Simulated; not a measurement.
Single-point calculation of AlN

The run: single-point calculation of AlN (P6₃mc, 4 atoms in the cell). Method and program: DFT, r2SCAN, plane waves, PAW, no spin polarisation.

The structure derives from an entry of the Crystallography Open Database.

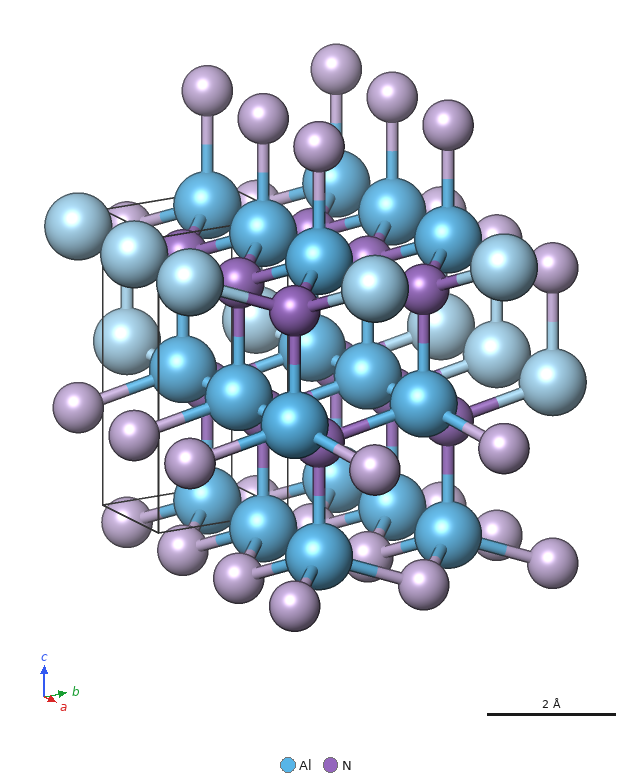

Figure 1. The input geometry (ball-and-stick view of the cell of the calculation, repeated 3 × 2 × 1, seen slightly off an axis; neighbours outside the cell are drawn fainter). Near neighbours in the crystal (not all of them lie inside the picture): Al has 4 N at 1.80 to 1.81 Å; N has 4 Al at 1.80 to 1.81 Å.

The input:
```yaml
crystal:
  lattice:
    - [2.9721688292, 0.0, 0.0]
    - [-1.4860844146, 2.5739737105, 0.0]
    - [0.0, 0.0, 4.6850349774]
  atoms:
    - { symbol: Al, position: [0.3333333333, 0.6666666667, -0.0008080771] }
    - { symbol: Al, position: [0.6666666667, 0.3333333333, 0.4991919229] }
    - { symbol: "N", position: [0.3333333333, 0.6666666667, 0.3858080771] }
    - { symbol: "N", position: [0.6666666667, 0.3333333333, 0.8858080771] }
kpoints:
  mp_grid: { grid: [6, 6, 3] }
hamiltonian:
  xc: r2scan
scf:
  occupations: { method: fixed }
output:
  forces: true
  eigenvalues: true
  stress: true
```

Command:
```bash
dft run input.yaml --threads 1 --pin off --max-ram 3072MiB --backend cpu --events-out ev --progress --plain --runs-dir out
```

What the program printed:
```
Engine: dft, x86_64-unknown-linux-gnu
Pseudopotentials: kind: paw
Pseudopotential: Al, paw, valence charge 3, recommended cutoff 500 eV (meta_gga), Al.paw
Pseudopotential: N, paw, valence charge 5, recommended cutoff 500 eV (meta_gga), N.paw
Functional definition: r2SCAN
  parameter k0 = 0.174
  parameter k1 = 0.065
  parameter a1 = 4.9479
  exchange = r2scan_x(k0 = k0, k1 = k1, a1 = a1)
  correlation = r2scan_c
Crystal: 4 atoms, lattice volume = 35.842 Å³
Basis set: ecut = 500 eV, 929 PW (Γ), exchange–correlation on 96×96×144 points (64 copies of the dense FFT grid, shifted against one another)
Bands: 12, of which v1, the nominal top of the filled ones, is band 8 counted from 1 (7 counted from 0)
Symmetry: 12 space group operations
Space group: P63mc (ITA 186), of the structure as read, at distance tolerance 3.3e-5 Å
k-points: 14 of 108 (time reversal used)
Non-local potential: Al, projectors of the file, l = 0: 2, l = 1: 2, l = 2: 1
Non-local potential: N, projectors of the file, l = 0: 2, l = 1: 2, l = 2: 1
PAW form: soft (Blöchl's): semilocal exchange-correlation on the pseudo side does not see the compensation charge
PAW frozen core: Al, regenerated for the run's functional (the file was generated under x = pbe(κ = 0.804, μ = 0.2195149727645171), c = pbe(β = 0.06672455060314922))
PAW frozen core: N, regenerated for the run's functional (the file was generated under x = pbe(κ = 0.804, μ = 0.2195149727645171), c = pbe(β = 0.06672455060314922))
PAW one-centre angular grid: Al, 302 points (default); XC on 160 Gauss nodes
PAW one-centre angular grid: N, 302 points (default); XC on 160 Gauss nodes
Initial density: superposition of atomic densities (neutral atoms: chi_scale 0, normalization atom), corrected by the library's trained network
Initial wavefunctions: pseudopotential atomic-orbital guess
Functional: x = r2scan, c = r2scan; τ floored in thin density (d = 2e-4 eV/Å³)
SCF iter   1: F=—  HF=-1856.127487 eV  |F-HF|=—  |Δ(HF+E_count)|=         —  Δρ=6.12e-3  dr2=1.12e-2  dr2_τ=4.59e-1  ethr=1.77e-3  ⟨swp⟩=5.1  Hψ=968  notcnv=0  defer=28
preconditioner: auto → none  [insulator: Δε(μ)=5.764 eV  Ē_g=15.458 eV  n_scr=2 (ndim 8)  ℏωp=24.8 eV  f_vac=0.000  ε∞_Penn≈3.6]
SCF iter   2: F=—  HF=-1856.304889 eV  |F-HF|=—  |Δ(HF+E_count)|=   1.77e-1  Δρ=4.58e-3  dr2=3.70e-3  dr2_τ=1.52e-4  ethr=7.02e-5  ⟨swp⟩=3.1  Hψ=449  notcnv=0  defer=28
SCF iter   3: F=—  HF=-1856.304616 eV  |F-HF|=—  |Δ(HF+E_count)|=   2.73e-4  Δρ=6.97e-4  dr2=1.29e-4  dr2_τ=1.59e-5  ethr=2.31e-5  ⟨swp⟩=3.1  Hψ=308  notcnv=0  defer=28
SCF iter   4: F=—  HF=-1856.304664 eV  |F-HF|=—  |Δ(HF+E_count)|=   4.78e-5  Δρ=1.01e-4  dr2=3.37e-6  dr2_τ=5.43e-7  ethr=8.05e-7  ⟨swp⟩=2.0  Hψ=296  notcnv=0  defer=28
SCF iter   5: F=—  HF=-1856.304663 eV  |F-HF|=—  |Δ(HF+E_count)|=   1.33e-6  Δρ=5.63e-5  dr2=9.00e-7  dr2_τ=6.06e-8  ethr=2.11e-8  ⟨swp⟩=2.0  Hψ=280  notcnv=0  defer=5
SCF iter   6: F=—  HF=-1856.304663 eV  |F-HF|=—  |Δ(HF+E_count)|=   1.05e-7  Δρ=2.68e-5  dr2=2.05e-7  dr2_τ=5.08e-9  ethr=5.62e-9  ⟨swp⟩=2.0  Hψ=261  notcnv=0  defer=5
SCF iter   7: F=-1856.304663 eV  HF=-1856.304663 eV  |F-HF|=3.80e-9  |Δ(HF+E_count)|=   1.03e-9  Δρ=6.58e-6  dr2=1.27e-8  dr2_τ=3.15e-10  ethr=6.25e-10  ⟨swp⟩=6.4  Hψ=938  notcnv=0
SCF 1 converged in 7 iterations: F = -1856.304663 eV  dr2 = 1.27e-8
  greatest PAW one-centre occupation: 0.806 electrons in one spin orbital (limit 2), on the N atom at site 3 (counted from 0), in its partial waves of l = 0
```

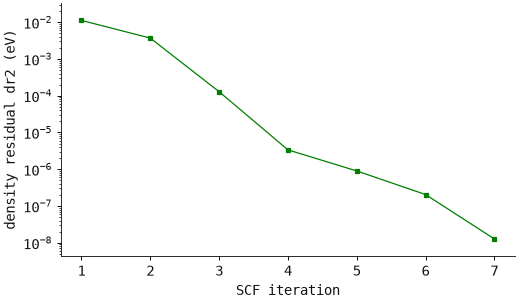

Figure 2. Convergence of the self-consistent field: density residual dr2 against the SCF iteration. The residual falls at every step.

```
SCF converged after 7 iterations
Free energy (F): -1856.304663 eV
Harris-Foulkes:  -1856.304663 eV  (|F-HF|=3.80e-9)
Internal energy: -1856.304663 eV  (E = F + TS)
E sigma→0 (E₀):  -1856.304663 eV
Fermi energy:    8.769367 eV
--- Per-component energies (eV) ---
  E_band       = 44.974892
  E_kinetic    = 335.888485
  E_local      = -421.687862  (includes V_loc(G=0)·N_el)
  E_nonlocal   = 112.010987
  E_hartree    = 149.750833
  E_xc         = -202.018975
  E_vxc        = -244.019015  (∫ρ·V_xc dr)
  E_paw        = -1207.293897  (= ΣΔE_a)
  E_vpaw       = -49.632791  (= ΣTr[D̂ρ^β])
  E_aug_tail   = 0.000034  (compensation charges beyond the density's cutoff)
  E_vtau       = 12.911207  (kinetic-family band-sum trace: ∫τ·v_τ [+ j·A + Jᵃ·Aᵃ] dr)
  E_ewald      = -622.774923
  E_core_change = -0.179345  (= ΣΔE_core)
  E_smearing   = -0.000000  (= −TS)
  E_closure    = 0.000000  (closes the sum)
  Σ components = -1856.304663   (vs F -1856.304663, Δ=0.00e0)
--- Forces (eV/Å), atoms counted from 1 ---
  atom   1  Al     0.00000000    -0.00000000     0.00115695
  atom   2  Al    -0.00000000     0.00000000     0.00115695
  atom   3  N      0.00000000     0.00000000    -0.00100410
  atom   4  N      0.00000000    -0.00000000    -0.00100410
  max |Σ_I F_I| component: 3.06e-4 eV/Å
--- Stress (GPa, compression-positive) ---
       41.351610       0.000000       0.000000
        0.000000      41.351610       0.000000
        0.000000       0.000000      41.381275
  P = ⅓ Tr σ = 41.3615 GPa (413.615 kbar)
--- Band table (eV; the first three rows and the last of 14) ---
  k-point 0: bands = ["-8.3238", "-5.6313", "1.8925", "7.5473", "7.5473", "8.2931", "8.2931", "8.7694", "14.9464", "17.4166", "21.6158", "21.6158"]
  k-point 1: bands = ["-7.8150", "-6.5312", "3.5238", "6.7360", "7.7250", "7.7250", "8.0978", "8.0978", "16.3683", "17.5735", "21.1695", "21.6050"]
  k-point 2: bands = ["-7.9152", "-5.4165", "2.3607", "6.0333", "7.0147", "7.0991", "8.2435", "8.5587", "16.1570", "18.4085", "19.4378", "20.4265"]
  k-point 13: bands = ["-5.2617", "-5.2617", "3.4971", "3.4971", "3.5139", "4.8446", "7.5018", "7.5018", "16.1965", "18.1489", "18.6907", "18.6907"]
```

Key numbers:

```tsv
quantity	value
outcome	converged
space group (tolerance 0.01 Å)	P6₃mc (186)
electrons treated	16
free energy	−1856.3047 eV
Fermi energy	8.769 eV
gap on the k-point mesh	5.75 eV
pressure	41.36 GPa
largest force (length of the vector)	0.001 eV/Å
hardware	1 thread of Intel Xeon @ 2.50GHz (Skylake/Cascade Lake), 32 GiB of memory available, shared host
wall time	2.4 s
peak memory	0.41 GiB
```

Settings chosen away from the usual ones: kpoints.mp_grid.grid set to [6, 6, 3] (from [12, 12, 6]); hamiltonian.xc set to r2scan (from lda); basis.ecutwfc removed. These settings are looser than, or depart from, a standard set-up, so the numbers are not reference values for this system.
